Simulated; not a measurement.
Geometry relaxation of Cu2Au (part 1 of 2)

Cu2Au (3 atoms in the cell), computed with DFT PBE, scalar-relativistic, plane waves, PAW, no spin polarisation.

The structure was made by a generator, so it may or may not be a known phase. Figures and captions count atoms from 1; the log counts them from 0 in places.

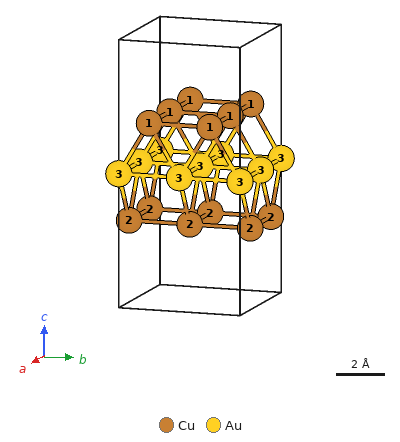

Fig. 1: The structure as given in the input (ball-and-stick view of the 2 × 2 repeat of the cell, with the vacuum cut short, seen slightly off an axis; atoms are numbered from 1 in the order of the input). An atom can appear more than once, as a periodic image.

Input:
```yaml
crystal:
  lattice:
    - [2.6926429962, 0.0, 0.0]
    - [0.0, 2.6926429962, 0.0]
    - [0.0, 0.0, 30.66148408]
  atoms:
    - { symbol: Cu, position: [1.0, 0.5, 0.3668413751] }
    - { symbol: Cu, position: [0.5, 1.0, 0.2202143576] }
    - { symbol: Au, position: [1.0, 0.0, 0.2935278663] }
  periodic: [true, true, false]
basis:
  ecutwfc: 420
kpoints:
  mp_grid: { grid: [6, 6, 1] }
hamiltonian:
  xc: pbe
scf:
  occupations: { method: gaussian, width: 0.1 }
  lower_state_search: "off"
output:
  forces: true
  stress: true
  eigenvalues: true
relax:
  adjacent_minimum: "off"
  f_tol: 0.04
  max_steps: 70
  cell: { stress_2d_tol: 0.16 }
```

Run on 1 thread of Arm Neoverse N1, 54 GiB of memory available, shared host.

Command:
```bash
dft run input.yaml --threads 1 --pin off --max-ram 2560MiB --backend cpu --events-out ev --progress --plain --runs-dir out
```

Output:
```
Warning: crystal.periodic: the lattice vector that does not repeat stood 0.000° off the slab's normal, 30.661 Å along it as the deck builds it. The run solves the slab on a vector along the normal, 32.792 Å long, with every atom where it was (on the deck's vector they left 26.17 Å outside them, and the widest stretch free of ions among them is 2.25 Å). A fractional position that the run reports is one of the run's cell, which starts as this one, and not of the deck's: it goes into a deck with that cell's vectors. The slab on that cell runs as it stands in a deck that lists each atom with its symbol and moment, types crystal.periodic and leaves out crystal.checkpoint, crystal.saddle_side, crystal.structure_sha256, crystal.space_group, crystal.setting, crystal.reduce_to_primitive, crystal.supercell, crystal.defects and each atom's wyckoff. Where those keys changed the vectors of the plane, lay the indices of each lattice_plane and lattice_line anew on these rows. Along the normal they count this vector already. An outside_sphere can name other atoms there (type this run's as sites). In the order of the run's atom list the slab is: crystal.lattice: [[2.6926429962, 0.0, 0.0], [0.0, 2.6926429962, 0.0], [0.0, 0.0, 32.79160392554826]]; position: [1.0, 0.5, 0.34301161382809364]; position: [0.5, 1.0, 0.20590938567903355]; position: [1.0, 0.0, 0.2744604997068116];
crystal.periodic: the lattice vector that does not repeat stood 0.000° off the slab's normal, 30.661 Å along it as the deck builds it. The run solves the slab on a vector along the normal, 32.792 Å long, with every atom where it was (on the deck's vector they left 26.17 Å outside them, and the widest stretch free of ions among them is 2.25 Å). A fractional position that the run reports is one of the run's cell, which starts as this one, and not of the deck's: it goes into a deck with that cell's vectors. The slab on that cell runs as it stands in a deck that lists each atom with its symbol and moment, types crystal.periodic and leaves out crystal.checkpoint, crystal.saddle_side, crystal.structure_sha256, crystal.space_group, crystal.setting, crystal.reduce_to_primitive, crystal.supercell, crystal.defects and each atom's wyckoff. Where those keys changed the vectors of the plane, lay the indices of each lattice_plane and lattice_line anew on these rows. Along the normal they count this vector already. An outside_sphere can name other atoms there (type this run's as sites). In the order of the run's atom list the slab is: crystal.lattice: [[2.6926429962, 0.0, 0.0], [0.0, 2.6926429962, 0.0], [0.0, 0.0, 32.79160392554826]]; position: [1.0, 0.5, 0.34301161382809364]; position: [0.5, 1.0, 0.20590938567903355]; position: [1.0, 0.0, 0.2744604997068116];
Engine: dft, aarch64-unknown-linux-gnu
Pseudopotentials: kind: paw
Pseudopotential: Cu, paw, valence charge 19, recommended cutoff 420 eV (normal), Cu.paw
Pseudopotential: Au, paw, valence charge 19, recommended cutoff 420 eV (normal), Au.paw
Functional definition: PBE
  parameter kappa = 0.804
  parameter beta = 0.06672455060314922
  exchange = pbe_x(kappa = kappa, mu = beta*pi^2/3)
  correlation = pbe_c(beta = beta)
Crystal: 3 atoms, lattice volume = 237.750 Å³
Basis set: ecut = 420 eV, 4713 PW (Γ), exchange–correlation on 36×36×450 points (8 copies of the dense FFT grid, shifted against one another)
Bands: 35, of which v1, the nominal top of the filled ones, is band 29 counted from 1 (28 counted from 0)
Symmetry: 8 space group operations
Space group: P-4m2 (ITA 115), of the structure as read, at distance tolerance 6.2e-5 Å
k-points: 10 of 36
Non-local potential: Cu, projectors of the file, l = 0: 3, l = 1: 2, l = 2: 3, l = 3: 1
Non-local potential: Au, projectors of the file, l = 0: 3, l = 1: 2, l = 2: 2, l = 3: 1
PAW form: soft (Blöchl's): semilocal exchange-correlation on the pseudo side does not see the compensation charge
PAW one-centre angular grid: Cu, 590 points (default); XC on 64 Gauss nodes
PAW one-centre angular grid: Au, 590 points (default); XC on 64 Gauss nodes
Initial density: superposition of atomic densities (neutral atoms: chi_scale 0, normalization atom), corrected by the library's trained network
Initial wavefunctions: pseudopotential atomic-orbital guess
Functional: x = pbe(κ = 0.804, μ = 0.2195149727645171), c = pbe(β = 0.06672455060314922)
SCF iter   1: F=—  HF=-26397.797026 eV  |F-HF|=—  |Δ(HF+E_count)|=         —  Δρ=1.17e-3  dr2=4.11e-3  ethr=1.77e-3  ⟨swp⟩=16.1  Hψ=2515  notcnv=0
preconditioner: auto → LDOS  [insulator: Δε(μ)=0.414 eV  Ē_g=7.625 eV  σ=0.100 eV  W_gap=0.75  n_scr=22 (ndim 8)  ℏωp=13.8 eV  f_vac=0.753  D(μ)=1.00/eV (n_scr^D=8)  ε∞_Penn≈4.3  β→1.0]
SCF iter   2: F=—  HF=-26397.802605 eV  |F-HF|=—  |Δ(HF+E_count)|=   5.58e-3  Δρ=9.03e-4  dr2=2.07e-3  ethr=7.21e-6  ⟨swp⟩=4.2  Hψ=1038  notcnv=0  defer=10
SCF iter   3: F=—  HF=-26397.802385 eV  |F-HF|=—  |Δ(HF+E_count)|=   2.21e-4  Δρ=8.20e-4  dr2=9.30e-4  ethr=3.63e-6  ⟨swp⟩=3.8  Hψ=821  notcnv=0  defer=10
SCF iter   4: F=—  HF=-26397.802189 eV  |F-HF|=—  |Δ(HF+E_count)|=   1.96e-4  Δρ=2.13e-4  dr2=1.34e-4  ethr=1.63e-6  ⟨swp⟩=3.4  Hψ=699  notcnv=0  defer=10
SCF iter   5: F=—  HF=-26397.802165 eV  |F-HF|=—  |Δ(HF+E_count)|=   2.40e-5  Δρ=5.78e-5  dr2=1.36e-5  ethr=2.36e-7  ⟨swp⟩=3.2  Hψ=634  notcnv=0  defer=10
SCF iter   6: F=—  HF=-26397.802084 eV  |F-HF|=—  |Δ(HF+E_count)|=   8.14e-5  Δρ=2.27e-5  dr2=1.84e-6  ethr=2.38e-8  ⟨swp⟩=2.8  Hψ=586  notcnv=0  defer=8
SCF iter   7: F=—  HF=-26397.802085 eV  |F-HF|=—  |Δ(HF+E_count)|=   9.25e-7  Δρ=5.25e-6  dr2=1.50e-7  ethr=3.23e-9  ⟨swp⟩=2.9  Hψ=649  notcnv=0  defer=7
iter 8 did not close the SCF: its close was put off until two iterations running show no level that it waits for move by more than its bar (scf_convergence_deferred on its scf_iter line)
SCF iter   8: F=-26397.802085 eV  HF=-26397.802085 eV  |F-HF|=1.41e-8  |Δ(HF+E_count)|=   3.27e-7  Δρ=1.33e-6  dr2=6.00e-9  ethr=1.75e-10  ⟨swp⟩=16.7  Hψ=2028  notcnv=0
iter 9 did not close the SCF: its close was put off until two iterations running show no level that it waits for move by more than its bar (scf_convergence_deferred on its scf_iter line)
SCF iter   9: F=-26397.802085 eV  HF=-26397.802085 eV  |F-HF|=2.66e-9  |Δ(HF+E_count)|=   1.32e-8  Δρ=6.68e-7  dr2=1.12e-9  ethr=1.05e-11  ⟨swp⟩=4.5  Hψ=1317  notcnv=0
SCF iter  10: F=-26397.802085 eV  HF=-26397.802085 eV  |F-HF|=1.40e-9  |Δ(HF+E_count)|=   1.83e-9  Δρ=1.58e-7  dr2=6.67e-11  ethr=1.96e-12  ⟨swp⟩=3.7  Hψ=1123  notcnv=0
SCF 1 converged in 10 iterations: F = -26397.802085 eV  dr2 = 6.67e-11
  greatest PAW one-centre occupation: 1.000 electrons in one spin orbital (limit 2), on the Au atom at site 2 (counted from 0), in its partial waves of l = 0
relax step   1: F+E_penalty+E_count = -26397.80208516 eV  Δ(F+E_penalty+E_count) = +0.000e0 eV  max|allowed force component| = 1.247e-1 eV/Å  Δτ_max = 0.0000 Å  P = -3.824 N/m  Ω = 237.750 Å³  fix = [c, alpha, beta]  reactions: c +0.000 N/m  (10 SCF iters, dr2 threshold 1.00e-7 eV, accepted)
Crystal: 3 atoms, lattice volume = 228.194 Å³
Basis set: ecut = 420 eV, 4497 PW (Γ), exchange–correlation on 36×36×450 points (8 copies of the dense FFT grid, shifted against one another)
Initial density: handed on by an earlier stage of this run
Initial wavefunctions: those handed on with the density
iter 1 solved again at ethr=4.51e-5 eV; its pass at ethr=3.10e-3 eV (dr2=2.57e-2 eV) is discarded
SCF iter   1: F=—  HF=-26397.859686 eV  |F-HF|=—  |Δ(HF+E_count)|=         —  Δρ=4.35e-3  dr2=2.58e-2  ethr=4.51e-5  ⟨swp⟩=3.1  Hψ=2357  notcnv=0
preconditioner: auto → LDOS  [insulator: Δε(μ)=0.320 eV  Ē_g=7.780 eV  σ=0.100 eV  W_gap=0.75  n_scr=22 (ndim 8)  ℏωp=14.1 eV  f_vac=0.751  D(μ)=1.00/eV (n_scr^D=8)  ε∞_Penn≈4.3  β→1.0]
SCF iter   2: F=—  HF=-26397.875367 eV  |F-HF|=—  |Δ(HF+E_count)|=   1.57e-2  Δρ=8.76e-3  dr2=9.69e-2  ethr=4.51e-5  ⟨swp⟩=2.9  Hψ=753  notcnv=0  recentre
SCF iter   3: F=—  HF=-26397.854918 eV  |F-HF|=—  |Δ(HF+E_count)|=   2.04e-2  Δρ=1.99e-3  dr2=5.68e-3  ethr=4.51e-5  ⟨swp⟩=3.0  Hψ=931  notcnv=0  defer=14
SCF iter   4: F=—  HF=-26397.853736 eV  |F-HF|=—  |Δ(HF+E_count)|=   1.18e-3  Δρ=1.79e-4  dr2=5.45e-5  ethr=9.96e-6  ⟨swp⟩=3.0  Hψ=583  notcnv=0  defer=14
SCF iter   5: F=—  HF=-26397.853759 eV  |F-HF|=—  |Δ(HF+E_count)|=   2.37e-5  Δρ=1.34e-4  dr2=2.45e-5  ethr=9.56e-8  ⟨swp⟩=3.5  Hψ=814  notcnv=0  defer=14
SCF iter   6: F=—  HF=-26397.853779 eV  |F-HF|=—  |Δ(HF+E_count)|=   1.97e-5  Δρ=1.67e-5  dr2=7.68e-7  ethr=4.30e-8  ⟨swp⟩=3.0  Hψ=638  notcnv=0  defer=14
iter 7 did not close the SCF: its close was put off until two iterations running show no level that it waits for move by more than its bar (scf_convergence_deferred on its scf_iter line)
SCF iter   7: F=-26397.853780 eV  HF=-26397.853780 eV  |F-HF|=2.74e-7  |Δ(HF+E_count)|=   5.18e-7  Δρ=9.86e-6  dr2=1.12e-7  ethr=5.26e-10  ⟨swp⟩=15.1  Hψ=2289  notcnv=0
iter 8 did not close the SCF: its close was put off until two iterations running show no level that it waits for move by more than its bar (scf_convergence_deferred on its scf_iter line)
SCF iter   8: F=-26397.853780 eV  HF=-26397.853780 eV  |F-HF|=2.52e-8  |Δ(HF+E_count)|=   3.35e-7  Δρ=1.17e-6  dr2=2.72e-9  ethr=1.96e-10  ⟨swp⟩=6.4  Hψ=1587  notcnv=0
iter 9 did not close the SCF: its close was put off until two iterations running show no level that it waits for move by more than its bar (scf_convergence_deferred on its scf_iter line)
SCF iter   9: F=-26397.853780 eV  HF=-26397.853780 eV  |F-HF|=1.84e-9  |Δ(HF+E_count)|=   2.49e-8  Δρ=4.02e-7  dr2=5.99e-10  ethr=4.77e-12  ⟨swp⟩=5.1  Hψ=1432  notcnv=0
SCF iter  10: F=-26397.853780 eV  HF=-26397.853780 eV  |F-HF|=1.90e-9  |Δ(HF+E_count)|=  5.06e-10  Δρ=1.62e-7  dr2=1.08e-10  ethr=1.05e-12  ⟨swp⟩=3.2  Hψ=1058  notcnv=0
SCF 2 converged in 10 iterations: F = -26397.853780 eV  dr2 = 1.08e-10
relax step   2: F+E_penalty+E_count = -26397.85377998 eV  Δ(F+E_penalty+E_count) = -5.169e-2 eV  max|allowed force component| = 5.294e-2 eV/Å  Δτ_max = 0.0383 Å  P = -0.815 N/m  Ω = 228.194 Å³  energy of the carried Pulay correction = +9.823e-4 eV  fix = [c, alpha, beta]  reactions: c -0.000 N/m  (10 SCF iters, dr2 threshold 3.00e-7 eV, accepted)
Crystal: 3 atoms, lattice volume = 225.520 Å³
Basis set: ecut = 420 eV, 4433 PW (Γ), exchange–correlation on 36×36×450 points (8 copies of the dense FFT grid, shifted against one another)
iter 1 solved again at ethr=4.81e-6 eV; its pass at ethr=3.10e-3 eV (dr2=2.74e-3 eV) is discarded
SCF iter   1: F=—  HF=-26397.857495 eV  |F-HF|=—  |Δ(HF+E_count)|=         —  Δρ=1.49e-3  dr2=2.61e-3  ethr=4.81e-6  ⟨swp⟩=3.5  Hψ=2263  notcnv=0
preconditioner: auto → LDOS  [insulator: Δε(μ)=0.265 eV  Ē_g=7.853 eV  σ=0.100 eV  W_gap=0.75  n_scr=22 (ndim 8)  ℏωp=14.2 eV  f_vac=0.750  D(μ)=1.01/eV (n_scr^D=8)  ε∞_Penn≈4.3  β→1.0]
SCF iter   2: F=—  HF=-26397.858342 eV  |F-HF|=—  |Δ(HF+E_count)|=   8.48e-4  Δρ=2.41e-3  dr2=7.41e-3  ethr=4.58e-6  ⟨swp⟩=2.3  Hψ=671  notcnv=0  recentre
SCF iter   3: F=—  HF=-26397.856945 eV  |F-HF|=—  |Δ(HF+E_count)|=   1.40e-3  Δρ=8.29e-4  dr2=8.81e-4  ethr=4.58e-6  ⟨swp⟩=3.0  Hψ=813  notcnv=0
SCF iter   4: F=—  HF=-26397.856735 eV  |F-HF|=—  |Δ(HF+E_count)|=   2.10e-4  Δρ=6.94e-5  dr2=7.75e-6  ethr=1.55e-6  ⟨swp⟩=3.0  Hψ=617  notcnv=0
SCF iter   5: F=—  HF=-26397.856683 eV  |F-HF|=—  |Δ(HF+E_count)|=   5.21e-5  Δρ=4.90e-5  dr2=3.12e-6  ethr=1.36e-8  ⟨swp⟩=3.5  Hψ=831  notcnv=0
iter 6 did not close the SCF: its close was put off until two iterations running show no level that it waits for move by more than its bar (scf_convergence_deferred on its scf_iter line)
SCF iter   6: F=-26397.856686 eV  HF=-26397.856686 eV  |F-HF|=6.11e-7  |Δ(HF+E_count)|=   3.03e-6  Δρ=1.10e-5  dr2=2.46e-7  ethr=5.26e-10  ⟨swp⟩=11.8  Hψ=2568  notcnv=0
iter 7 did not close the SCF: its close was put off until two iterations running show no level that it waits for move by more than its bar (scf_convergence_deferred on its scf_iter line)
SCF iter   7: F=-26397.856687 eV  HF=-26397.856687 eV  |F-HF|=2.36e-8  |Δ(HF+E_count)|=   6.95e-7  Δρ=2.60e-6  dr2=8.20e-9  ethr=4.31e-10  ⟨swp⟩=6.7  Hψ=1605  notcnv=0
iter 8 did not close the SCF: its close was put off until two iterations running show no level that it waits for move by more than its bar (scf_convergence_deferred on its scf_iter line)
SCF iter   8: F=-26397.856687 eV  HF=-26397.856687 eV  |F-HF|=6.80e-9  |Δ(HF+E_count)|=   2.22e-8  Δρ=6.83e-7  dr2=1.26e-9  ethr=1.44e-11  ⟨swp⟩=4.3  Hψ=1433  notcnv=0
SCF iter   9: F=-26397.856687 eV  HF=-26397.856687 eV  |F-HF|=1.20e-9  |Δ(HF+E_count)|=   6.90e-9  Δρ=2.46e-7  dr2=9.34e-11  ethr=2.22e-12  ⟨swp⟩=4.0  Hψ=1217  notcnv=0
SCF 3 converged in 9 iterations: F = -26397.856687 eV  dr2 = 9.34e-11
relax step   3: F+E_penalty+E_count = -26397.85668656 eV  Δ(F+E_penalty+E_count) = -2.907e-3 eV  max|allowed force component| = 1.225e-2 eV/Å  Δτ_max = 0.0206 Å  P = +0.125 N/m  Ω = 225.520 Å³  energy of the carried Pulay correction = +1.264e-3 eV  fix = [c, alpha, beta]  reactions: c +0.000 N/m  (9 SCF iters, dr2 threshold 3.00e-7 eV, accepted)
Initial wavefunctions: pseudopotential atomic-orbital guess (no wavefunctions were taken with the density)
iter 1 solved again at ethr=3.46e-6 eV; its pass at ethr=3.10e-3 eV (dr2=1.97e-3 eV) is discarded
```

Timing: the PBE cell relaxation behind this (3 atoms in its input) took 90 s (wall time) on one thread of Arm Neoverse N1. The machine was shared with other jobs. The program was a development build.
